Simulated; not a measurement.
# Preparing AlN (P6_3mc) as a host crystal

Aim: the runs on the perfect crystal AlN (P6_3mc) that a defect calculation needs first.

Calculated with an electronic-structure code; plane-wave PAW DFT, PBEsol; relaxation of the host's cell and atoms; PAW set soft_1, in the first sound run; inputs show where later runs differ.

## Step 1: The starting structure

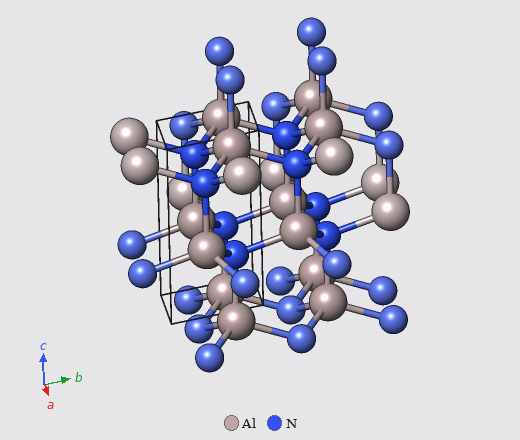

Start, viewed slightly off an axis; aluminium light grey, nitrogen blue. 2×2×1 cells are drawn. Some periodic images of atoms are drawn too.

## Step 2: Host cell relaxation

Cell and atoms are relaxed together, until forces and stress fall under their thresholds.

cell/input.yaml

```yaml
crystal:
  lattice:
    - [3.1285881, 0.0, 0.0]
    - [-1.5642941, 2.7094368, 0.0]
    - [0.0, 0.0, 5.016955]
  atoms:
    - { symbol: Al, position: [0.66666667, 0.33333333, 0.499287] }
    - { symbol: Al, position: [0.33333333, 0.66666667, 0.999287] }
    - { symbol: "N", position: [0.66666667, 0.33333333, 0.880713] }
    - { symbol: "N", position: [0.33333333, 0.66666667, 0.380713] }
basis:
  ecutwfc: 420
  xc_grid: 2
hamiltonian:
  xc: pbesol
  pseudopotentials: { kind: paw, paw: { folder: soft_1 }, xc_functional: pbe }
kpoints:
  mp_grid: { grid: [10, 10, 6] }
scf:
  occupations: { method: fixed }
  max_iter: 100
relax:
  f_tol: 0.005
  max_steps: 60
  cell: {}
output:
  forces: true
  stress: true
checkpoint:
  write: "../cell.run"
  compress: false
  write_wavefunctions: false
  write_every: 100000
```

On the command line:

```sh
$ dft run input.yaml --threads 32 --pin off --max-ram 84787MiB --backend cuda --events-out ev --progress --plain --runs-dir out --max-vram 78GiB
```

Numbers of over 12 decimals in the logs are rounded to 6 here.

Log:

```text
[... repeated set-up lines and file paths are left out, and long positions are rounded to six places ...]
Engine: dft, aarch64-unknown-linux-gnu
Pseudopotentials: kind: paw
Pseudopotential: Al, paw, valence charge 3, recommended cutoff 420 eV (normal), soft_1/Al.paw
Pseudopotential: N, paw, valence charge 5, recommended cutoff 420 eV (normal), soft_1/N.paw
Functional definition: PBEsol
  exchange = pbesol_x
  correlation = pbesol_c
[...]
Crystal: 4 atoms, lattice volume = 42.527 Å³
Basis set: ecut = 420 eV, 833 PW (Γ), exchange–correlation on 48×48×72 points (8 copies of the dense FFT grid, shifted against one another)
Bands: 12, of which v1, the nominal top of the filled ones, is band 8 counted from 1 (7 counted from 0)
Symmetry: 12 space group operations
Space group: P63mc (ITA 186), of the structure as read, at distance tolerance 3.5e-5 Å
k-points: 56 of 600 (time reversal used)
Non-local potential: Al, projectors of the file, l = 0: 2, l = 1: 2, l = 2: 1
Non-local potential: N, projectors of the file, l = 0: 2, l = 1: 2, l = 2: 1
PAW form: soft (Blöchl's): semilocal exchange-correlation on the pseudo side does not see the compensation charge
PAW frozen core: Al, regenerated for the run's functional, and the local potential with it (the file was generated under x = pbe(κ = 0.804, μ = 0.219515), c = pbe(β = 0.066725))
PAW frozen core: N, regenerated for the run's functional, and the local potential with it (the file was generated under x = pbe(κ = 0.804, μ = 0.219515), c = pbe(β = 0.066725))
PAW one-centre angular grid: Al, 110 points (default); XC on 64 Gauss nodes
PAW one-centre angular grid: N, 110 points (default); XC on 64 Gauss nodes
Initial density: superposition of atomic densities (chi_scale 0.1, normalization cell, long waves kept (reshape's long-wave potential 0.00 eV rms))
Initial wavefunctions: pseudopotential atomic-orbital guess
[...]
Functional: x = pbesol(κ = 0.804, μ = 0.123457), c = pbesol(β = 0.046)
SCF iter   1: F=—  HF=-1814.557047 eV  |Δ(HF+E_count)|=         —  Δρ=1.27e-1  dr2=8.60e0  Hψ=3644
preconditioner: auto → none  [insulator: Δε(μ)=5.225 eV  Ē_g=13.993 eV  n_scr=2 (ndim 8)  ℏωp=22.8 eV  f_vac=0.000  ε∞_Penn≈3.6]
SCF iter   2: F=—  HF=-1812.338241 eV  |Δ(HF+E_count)|=    2.22e0  Δρ=7.34e-2  dr2=1.37e0  Hψ=1952
[...]
SCF iter   7: F=-1811.918512 eV  HF=-1811.918512 eV  |Δ(HF+E_count)|=   8.08e-9  Δρ=3.08e-6  dr2=1.58e-9  Hψ=2447
SCF 1 converged in 7 iterations: F = -1811.918512 eV  dr2 = 1.58e-9
  greatest PAW one-centre occupation: 0.786 electrons in one spin orbital (limit 2), on the N atom at site 3 (counted from 0), in its partial waves of l = 0
relax step   1: F+E_penalty+E_count = -1811.91851187 eV  Δ(F+E_penalty+E_count) = +0.000e0 eV  max|allowed force component| = 6.017e-3 eV/Å  Δτ_max = 0.0000 Å  P = -3.168 GPa  Ω = 42.527 Å³  (7 SCF iters, dr2 threshold 1.00e-7 eV, accepted)
[... the SCF cycles and remarks between the steps are left out from here to the last step ...]
relax step   2: F+E_penalty+E_count = -1811.92433892 eV  Δ(F+E_penalty+E_count) = -5.827e-3 eV  max|allowed force component| = 6.283e-3 eV/Å  Δτ_max = 0.0007 Å  P = -1.560 GPa  Ω = 42.176 Å³  energy of the carried Pulay correction = +6.009e-4 eV  (4 SCF iters, dr2 threshold 4.00e-7 eV, accepted)
relax step   3: F+E_penalty+E_count = -1811.92652539 eV  Δ(F+E_penalty+E_count) = -2.186e-3 eV  max|allowed force component| = 2.368e-3 eV/Å  Δτ_max = 0.0006 Å  P = +0.035 GPa  Ω = 41.842 Å³  energy of the carried Pulay correction = +1.177e-3 eV  (4 SCF iters, dr2 threshold 4.00e-7 eV, accepted)
[...]
iter 1 solved again at ethr=8.04e-9 eV; its pass at ethr=3.10e-3 eV (dr2=1.29e-6 eV) is discarded
SCF iter   1: F=—  HF=-1811.925457 eV  |Δ(HF+E_count)|=         —  Δρ=6.95e-5  dr2=3.41e-7  Hψ=5748
[...]
SCF iter   2: F=—  HF=-1811.925428 eV  |Δ(HF+E_count)|=   2.89e-5  Δρ=3.24e-5  dr2=9.34e-8  Hψ=1120
SCF iter   3: F=—  HF=-1811.925428 eV  |Δ(HF+E_count)|=   1.08e-7  Δρ=1.39e-5  dr2=1.51e-8  Hψ=1029
SCF iter   4: F=—  HF=-1811.925428 eV  |Δ(HF+E_count)|=   2.12e-8  Δρ=9.67e-7  dr2=1.01e-10  Hψ=1084
SCF iter   5: F=-1811.925428 eV  HF=-1811.925428 eV  |Δ(HF+E_count)|=  1.50e-10  Δρ=2.44e-7  dr2=5.57e-12  Hψ=3999
SCF 4 converged in 5 iterations: F = -1811.925428 eV  dr2 = 5.57e-12
relax step   4: F+E_penalty+E_count = -1811.92542837 eV  Δ(F+E_penalty+E_count) = +1.097e-3 eV  max|allowed force component| = 2.387e-3 eV/Å  Δτ_max = 0.0000 Å  P = -0.020 GPa  Ω = 41.842 Å³  stress off target by 2.17e-2 GPa  SCF on the basis re-selected at this cell (its energy is not comparable with the rows above)  (5 SCF iters)
basis re-selected at this cell: Δ(F+E_penalty+E_count) = +1.097e-3 eV, ΔP = -0.055 GPa vs the last step (what re-selecting the basis moved, of the pressure what is left beyond the Pulay correction that the steps carried, after the strain that the cell walked [...]
SCF converged after 5 iterations
Free energy (F): -1811.925428 eV
Harris-Foulkes:  -1811.925428 eV  (|F-HF|=1.11e-11)
Internal energy: -1811.925428 eV  (E = F + TS)
E sigma→0 (E₀):  -1811.925428 eV
Fermi energy:    7.033609 eV
--- Per-component energies (eV) ---
  E_band       = 28.451425
  E_kinetic    = 311.969992
  E_local      = -418.982558  (includes V_loc(G=0)·N_el)
  E_nonlocal   = 89.682408
  E_hartree    = 153.510501
  E_xc         = -195.984128
  E_vxc        = -213.006687  (∫ρ·V_xc dr)
  E_paw        = -1160.730401  (= ΣΔE_a)
  E_vpaw       = -48.234416  (= ΣTr[D̂ρ^β])
  E_aug_tail   = 0.001678  (compensation charges beyond the density's cutoff)
  E_ewald      = -591.487397
  E_core_change = 0.094476  (= ΣΔE_core)
  E_smearing   = -0.000000  (= −TS)
  E_closure    = -0.000000  (closes the sum)
  Σ components = -1811.925428   (vs F -1811.925428, Δ=0.00e0)
--- Forces (eV/Å), atoms counted from 1 ---
  atom   1  Al     0.00000000     0.00000000    -0.00238719
  atom   2  Al    -0.00000000    -0.00000000    -0.00238719
  atom   3  N      0.00000000    -0.00000000     0.00238643
  atom   4  N     -0.00000000     0.00000000     0.00238643
  max |Σ_I F_I| component: 1.52e-6 eV/Å
--- Stress (GPa, compression-positive) ---
       -0.021658       0.000000       0.000000
        0.000000      -0.021658       0.000000
        0.000000       0.000000      -0.015229
  P = ⅓ Tr σ = -0.0195 GPa (-0.195 kbar)
--- Band table (eV; the first three rows and the last of 56) ---
  k-point 0: bands = [... 4 lower, 6.1582, 6.8112, 6.8112, 7.0336, 11.1302, 13.5763, 17.5234, 18.0476]
  k-point 1: bands = [... 4 lower, 6.1996, 6.4221, 6.7649, 6.7649, 11.6301, 13.6438, 17.3475, 18.0159]
  [... further k-points left out ...]
--- Relaxed structure (3 steps of the walk, 3 accepted, 1 SCFs on fresh bases) ---
  F+E_penalty+E_count = -1811.92542837 eV   max|allowed force component| = 2.387e-3 eV/Å   (the final SCF, on the basis selected at the relaxed cell)
  cell:  # Å, volume = 41.8416 Å³
    - [3.113607, 2.8729285943171094e-8, 0.0]
    - [-1.556804, 2.696463, 0.0]
    - [0, 0.0, 4.983677]
  atoms:
    - { symbol: Al, position: [0.666667, 0.333333, 0.499034] }
    - { symbol: Al, position: [0.333333, 0.666667, 0.999034] }
    - { symbol: N, position: [0.666667, 0.333333, 0.880966] }
    - { symbol: N, position: [0.333333, 0.666667, 0.380966] }
```

Wall time 2.3 s (1 × NVIDIA GB200 with 32 threads of Arm Neoverse V2, shared host); peak memory 0.95 GiB; 6.7 s of CPU time.

The steps of the relaxation:

| step | energy less that of the first step (eV) | largest force component (eV/Å) | pressure (GPa) | volume (Å³) |
| --- | --- | --- | --- | --- |
| 1 | 0.0000 | 0.0060 | -3.17 | 42.53 |
| 2 | -0.0058 | 0.0063 | -1.56 | 42.18 |
| 3 | -0.0080 | 0.0024 | 0.04 | 41.84 |
| 4* | -0.0069 | 0.0024 | -0.02 | 41.84 |

Relaxation steps marked * repeat the geometry before them on a plane-wave basis chosen anew for their cell, so energy and pressure can jump there.

The run keeps the 12 symmetry operations that it works with, so distortions that break them were not tested.

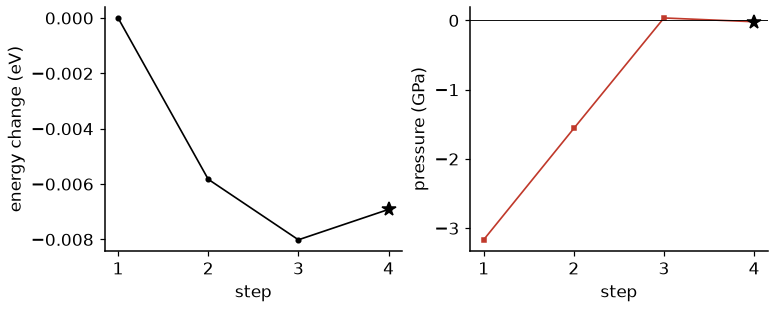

Energy and pressure along the relaxation. Stars mark steps on a basis chosen anew.

| conventional cell, symmetrised | before | after | change |
| --- | --- | --- | --- |
| a (Å) | 3.129 | 3.114 | -0.5 % |
| b (Å) | 3.129 | 3.114 | -0.5 % |
| c (Å) | 5.017 | 4.984 | -0.7 % |
| volume (Å³/atom) | 10.63 | 10.46 | -1.6 % |

The relaxed structure:

```xyz
4
Lattice="3.1136 0.0000 0.0000 -1.5568 2.6965 0.0000 0.0000 0.0000 4.9837" Properties=species:S:1:pos:R:3 pbc="T T T"
Al    1.5568    0.8988    2.4870
Al    0.0000    1.7977    4.9788
N     1.5568    0.8988    4.3905
N     0.0000    1.7977    1.8986
```

Numbers from this step:

```
pressure : -0.01951 GPa
```

The relaxation ends with a largest force component of 0.0024 eV/Å and a pressure of -0.02 GPa.

## Step 3: Dielectric tensors of the host

The response to a uniform electric field gives the electronic dielectric tensor.

This step: plane-wave PAW DFPT, PBEsol; dielectric tensors, Born charges and zone-centre modes of the host; PAW set soft_1.

eps/input.yaml

```yaml
crystal:
  lattice:
    - [3.1136073585, 2.87e-08, 0.0]
    - [-1.5568037041, 2.6964630555, 0.0]
    - [0.0, 0.0, 4.9836767961]
  atoms:
    - { symbol: Al, position: [0.6666666667, 0.3333333333, 0.4990341637] }
    - { symbol: Al, position: [0.3333333333, 0.6666666667, 0.9990341637] }
    - { symbol: "N", position: [0.6666666667, 0.3333333333, 0.8809658363] }
    - { symbol: "N", position: [0.3333333333, 0.6666666667, 0.3809658363] }
basis:
  ecutwfc: 420
hamiltonian:
  xc: pbesol
  pseudopotentials: { kind: paw, paw: { folder: soft_1 }, xc_functional: pbe }
kpoints:
  mp_grid: { grid: [9, 9, 5] }
scf:
  occupations: { method: fixed }
  max_iter: 100
phonons:
  method: dfpt
  dielectric: true
  rigid_motions: translations
```

Log:

```text
[...]
Crystal: 4 atoms, lattice volume = 41.842 Å³
Basis set: ecut = 420 eV, 809 PW (Γ), exchange–correlation on 48×48×72 points (8 copies of the dense FFT grid, shifted against one another)
Bands: 12, of which v1, the nominal top of the filled ones, is band 8 counted from 1 (7 counted from 0)
Symmetry: 12 space group operations
k-points: 115 of 405 (irreducible under 2 space group operations, time reversal used)
[...]
SCF iter   1: F=—  HF=-1814.635252 eV  |Δ(HF+E_count)|=         —  Δρ=1.30e-1  dr2=8.74e0  Hψ=7440
[...]
SCF iter   2: F=—  HF=-1812.336179 eV  |Δ(HF+E_count)|=    2.30e0  Δρ=7.33e-2  dr2=1.32e0  Hψ=3991
[...]
SCF iter   9: F=-1811.925442 eV  HF=-1811.925442 eV  |Δ(HF+E_count)|=  4.55e-11  Δρ=4.74e-8  dr2=4.89e-13  Hψ=5317
SCF 1 converged in 9 iterations: F = -1811.925442 eV  dr2 = 4.89e-13
[...]
the response reads at least the filled bands of the reference SCF and the lowest empty band at each k-point, and that SCF's band table does not vouch for those bands. The notice of the band table in this run's record says why
[...]
NSCF: frozen V_eff on 1 k-points
[...]
NSCF: frozen V_eff on 36 k-points, pencils in batches of 32, up to order 48
[...]
DFPT response loops at q = (0, 0, 0) (fractional): preconditioner auto → none (the input reference at scf.mixing.eps_inf says where Resta's filter doesn't serve); β = 0.50; Anderson in place of MSR1; [...]
[...]
DFPT response loops at Γ: preconditioner auto → none (the input reference at scf.mixing.eps_inf says where Resta's filter doesn't serve); β = 0.50; Broyden in place of MSR1
── the response to a field inside a basis, on 10×10×6 k-points: an SCF that follows is theirs, and a resumed run solves both again ──
[...]
Bands: 9, of which v1, the nominal top of the filled ones, is band 8 counted from 1 (7 counted from 0)
k-points: 90 of 600 (irreducible under 4 space group operations, time reversal used)
[...]
Eigensolver: Dense (90 Hₖ)
SCF iter   1: F=—  HF=-1811.925016 eV  |Δ(HF+E_count)|=         —  Δρ=2.27e-4  dr2=3.19e-6
[...]
SCF iter   4: F=-1811.925019 eV  HF=-1811.925019 eV  |Δ(HF+E_count)|=   4.26e-8  Δρ=3.50e-6  dr2=1.46e-9
SCF 1 converged in 4 iterations: F = -1811.925019 eV  dr2 = 1.46e-9
[...]
SCF converged after 9 iterations
Free energy (F): -1811.925442 eV
[...]
Internal energy: -1811.925442 eV  (E = F + TS)
E sigma→0 (E₀):  -1811.925442 eV
Fermi energy:    7.033630 eV
[...]
--- Band table (eV; the first three rows and the last of 115) ---
  k-point 0: bands = [... 4 lower, 6.1582, 6.8113, 6.8113, 7.0336, 11.1302, 13.5763, 17.5234, 18.0476]
  k-point 1: bands = [... 4 lower, 6.2173, 6.2173, 6.7454, 6.7454, 11.8098, 13.6665, 17.2838, 18.0120]
  [... further k-points left out ...]
--- Phonons (Γ-DFPT): 4 representative perturbations + reference (Σ response iterations 20) ---
  k mesh reduced under 2 symmetry operations, with k and −k counted as one. Each operation leaves every solved perturbation unchanged. A smaller set is not considered because the run solves the response to a homogeneous field
  ASR residual: 1.620e-4 → 0.000e0 eV/Å²; symmetrization residual: 4.257e-7 eV/Å²
  ASR residual per site (eV/Å²): 1.62e-4 1.62e-4 7.92e-5 7.92e-5
  Γ frequencies (cm⁻¹): 0.00 0.00 0.00 234.93 234.93 542.18 606.42 651.64 651.64 662.93 662.93 712.94
  ε∞ (high-frequency dielectric tensor):
        4.495803     0.000000     0.000000
        0.000000     4.495803     0.000000
        0.000000     0.000000     4.728151
  ε⁰ (static dielectric tensor: ions relaxed, cell fixed):
        8.198581     0.000000     0.000000
        0.000000     8.198581     0.000000
        0.000000     0.000000     9.741989
  ε⁰ − ε∞ (ionic part):
        3.702778     0.000000     0.000000
        0.000000     3.702778     0.000000
        0.000000     0.000000     5.013838
  softest optical mode at Γ: 234.93 cm⁻¹; the repairs (sum rule, projections) moved no ω² at Γ by more than (1.32 cm⁻¹)²
  Born effective charges Z* (e; rows j = field, columns β = displacement):
    site 0:
         2.52572    0.00000   -0.00000
         0.00000    2.52572   -0.00000
         0.00000   -0.00000    2.68851
    site 1:
         2.52572    0.00000   -0.00000
         0.00000    2.52572   -0.00000
         0.00000    0.00000    2.68851
    site 2:
        -2.52572   -0.00000    0.00000
        -0.00000   -2.52572    0.00000
        -0.00000    0.00000   -2.68851
    site 3:
        -2.52572   -0.00000   -0.00000
        -0.00000   -2.52572    0.00000
         0.00000   -0.00000   -2.68851
  Z* charge neutrality: 8.132e-4 e pre-enforcement
  solved inside a basis spanned on kpoints, on 10×10×6 k-points, its susceptibility summed on 16×16×10: ε∞ is read to err by 1.3e-2, Z* by 1.0e-2 e (field_mesh: kpoints solves on kpoints); Z* is corrected for what the basis lacks
  optical modes at Γ without the LO–TO term, one row a degenerate level:
      ω (cm⁻¹)  modes    IR ((D/Å)²/amu)
        234.93      2             0.0000
        542.18      1             0.0000
        606.42      1            36.1714
        651.64      2             0.0000
        662.93      2            63.8475
        712.94      1             0.0000
  optical modes at Γ + LO–TO along q̂ = [1.0000, 0.0000, 0.0000]:
      ω (cm⁻¹)  modes    IR ((D/Å)²/amu)
        234.93      2             0.0000
        542.18      1             0.0000
        606.42      1            36.1714
        651.64      2             0.0000
        662.93      1            31.9238
        712.94      1             0.0000
        895.23      1            31.9238
  optical modes at Γ + LO–TO along q̂ = [0.0000, 1.0000, 0.0000]:
      ω (cm⁻¹)  modes    IR ((D/Å)²/amu)
        234.93      2             0.0000
        542.18      1             0.0000
        606.42      1            36.1714
        651.64      2             0.0000
        662.93      1            31.9238
        712.94      1             0.0000
        895.23      1            31.9238
  optical modes at Γ + LO–TO along q̂ = [0.0000, 0.0000, 1.0000]:
      ω (cm⁻¹)  modes    IR ((D/Å)²/amu)
        234.93      2             0.0000
        542.18      1             0.0000
        651.64      2             0.0000
        662.93      2            63.8475
        712.94      1             0.0000
        870.47      1            36.1714
```

Wall time 7.5 s (1 × NVIDIA GB200 with 32 threads); peak memory 1.2 GiB.

Reading the cycles: dr2 is the Hartree energy of the density residual (eV), the measure of convergence; HF is the Harris–Foulkes estimate of the energy, which meets the free energy F at convergence.

Electronic dielectric tensor:

```
4.50 0.00 0.00
0.00 4.50 0.00
0.00 0.00 4.73
```

Static dielectric tensor:

```
8.20 0.00 0.00
0.00 8.20 0.00
0.00 0.00 9.74
```

The principal values of the electronic dielectric tensor are 4.50, 4.50 and 4.73. The principal values of the static dielectric tensor are 8.20, 8.20 and 9.74.

(Part 1 of 3 ends here.)

[Logs are printed without paths, hosts, clocks, repeated set-up lines and the standing remarks that a program may print on its own settings, such as how far it seeks lower states.]

[Hosts, paths, dates, database ids (printed as entryN), source tags and the programs' standing remarks are cut or masked in the printed files.]

[Runs of the host that timed out are not shown.]

[For some hosts the program warned that the k-mesh of the response run may be too coarse for force constants and the static dielectric constant; such warnings are not always shown.]
